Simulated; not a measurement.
## Run report: Si$_{2}$H$_{6}$O$_{2}$, single-point calculation

The run: single-point calculation of Si$_{2}$H$_{6}$O$_{2}$. Method and program: RKS PBE0-D4/def2-TZVPP.

The geometry is a transition state. The reaction was set up to form O2–H4 and to break Si1–O2 and O3–H4 (atoms counted from 1 in the order of the input); sticks are drawn by distance alone. The geometry comes from this level: PBE0-D4/def2-TZVP.

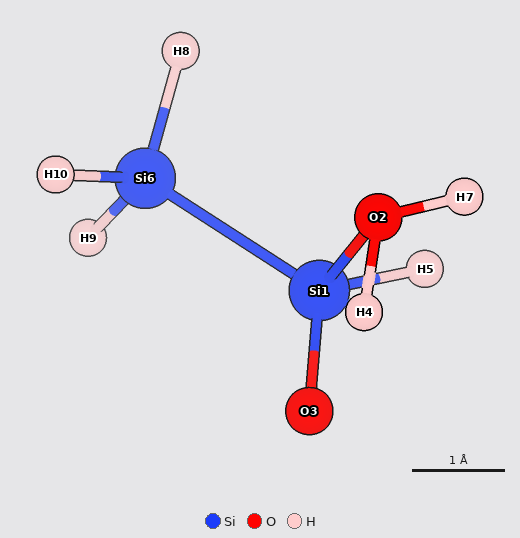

Figure 1. The structure (ball-and-stick view, seen at a tilt; atoms are numbered from 1 in the order of the input). Bond lengths as drawn: H–O 0.97 to 1.07 Å, H–Si 1.49 to 1.50 Å, O–Si 1.56 to 1.89 Å and Si–Si 2.34 Å.

The input
```yaml
crystal:
  periodic: [false, false, false]
  atoms:
    - {symbol: Si, position_ang: [-0.653332, 0.005278, -0.500152]}
    - {symbol: O, position_ang: [0.717001, 1.025092, -1.314313]}
    - {symbol: O, position_ang: [-0.588761, -0.891979, -1.778544]}
    - {symbol: H, position_ang: [0.452011, 0.259336, -2.010288]}
    - {symbol: H, position_ang: [-1.722110, 1.039225, -0.329783]}
    - {symbol: Si, position_ang: [0.199927, -0.717628, 1.560721]}
    - {symbol: H, position_ang: [0.479377, 1.898397, -1.650083]}
    - {symbol: H, position_ang: [0.424177, 0.448160, 2.459922]}
    - {symbol: H, position_ang: [-0.789201, -1.623941, 2.203053]}
    - {symbol: H, position_ang: [1.480812, -1.441740, 1.359567]}
basis:
  gaussian: {orbitals: def2-TZVPP}
hamiltonian: {xc: pbe0, dispersion: d4}
output: {orbitals: {seedname: orbitals}}
```

Hardware: 4 threads of Intel Xeon, 15 GiB of memory available, shared host.

Command:
```bash
dft run in.yaml --threads 4 --pin off --events-out ev --progress --plain --max-ram 9574MiB
```

What the program printed
```
Functional definition: PBE0
  name "PBE0"
  cite "Adamo & Barone, J. Chem. Phys. 110, 6158 (1999) doi:10.1063/1.478522"
  cite "Perdew, Burke & Ernzerhof, Phys. Rev. Lett. 77, 3865 (1996) doi:10.1103/PhysRevLett.77.3865"
  parent pbe
  parameter a = 0.25
  parameter kappa = 0.804
  parameter beta = 0.06672455060314922
  exchange = (1 - a)*pbe_x(kappa = kappa, mu = beta*pi^2/3) + a*exact_x
  correlation = pbe_c(beta = beta)
1238 factors; their error is unknown
mean field evaluation 1: about -19930.2569 eV, gradient 7.1e1 eV
mean field evaluation 2: about -19880.9962 eV, gradient 1.6e2 eV
mean field evaluation 4: about -19938.2179 eV, gradient 1.5e1 eV
mean field evaluation 8: about -19938.6227 eV, gradient 2.7e-1 eV
mean field evaluation 16: about -19938.6228 eV, gradient 2.9e-5 eV
mean field -19938.62280250 eV, -732.7308731081 hartree, gradient 2.9e-5 eV, S^2 0.000000; 0 other end points of the search recorded, 0 dependent functions left out
reference -19938.62283555 eV, -732.7308743226 hartree; 25, 25 occupied and 205, 205 virtual orbitals, 1238 factors
Total energy: -19938.78737191 eV, -732.7369209221 hartree
```

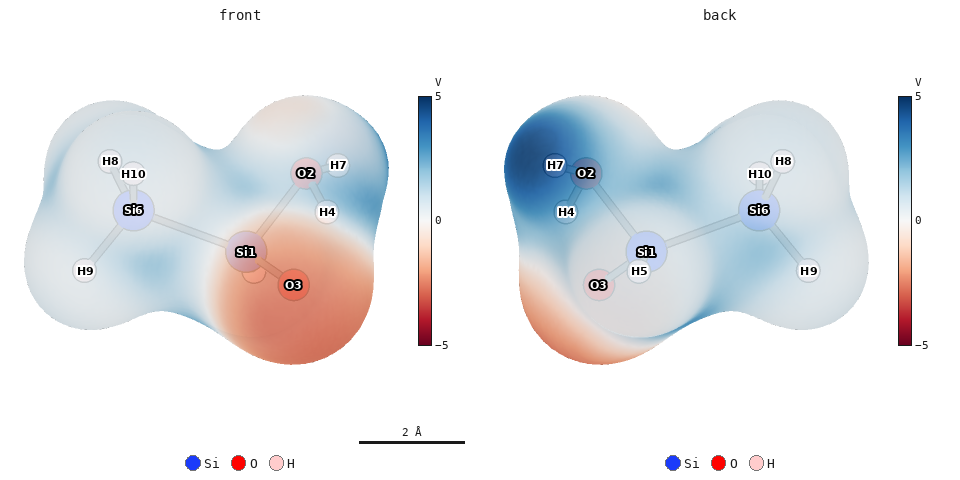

Figure 2. The electrostatic potential painted on the density surface at 0.004 e/bohr³, seen face on and from behind; the colour scale runs from red (negative) to blue (positive).

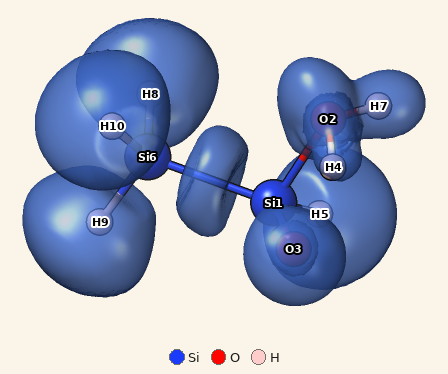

Figure 3. Isosurface of the electron localisation function at 0.75 (blue), seen at a tilt. Only the valence region is drawn (cores and ρ < 0.01 e/Å³ removed). Values along some short contacts: Si–Si (2.34 Å): the ELF peaks at about 1 between the atoms, which marks a covalent bond.

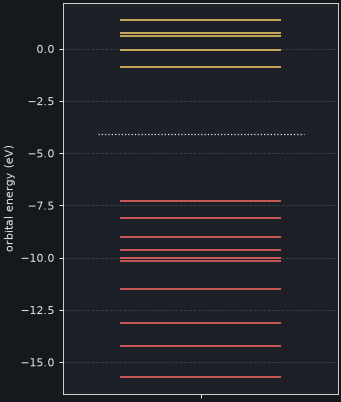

Figure 4. Orbital energies near the frontier; the dotted line parts filled from empty levels, and levels within 0.02 eV of each other stand side by side. Highest filled −7.31 eV, lowest empty −0.87 eV, 6.44 eV apart.

Results in brief

| quantity | value |
| --- | --- |
| outcome | converged |
| total energy | −19938.7874 eV |
| mean-field energy | −19938.6228 eV |
| dispersion energy | −0.1645 eV |
| SCF solution under orbital rotations | stable |
| HOMO | −7.31 eV |
| LUMO | −0.87 eV |
| wall time | 1.2 s (CPU time 4.2 s) |
| peak memory | 0.53 GiB |
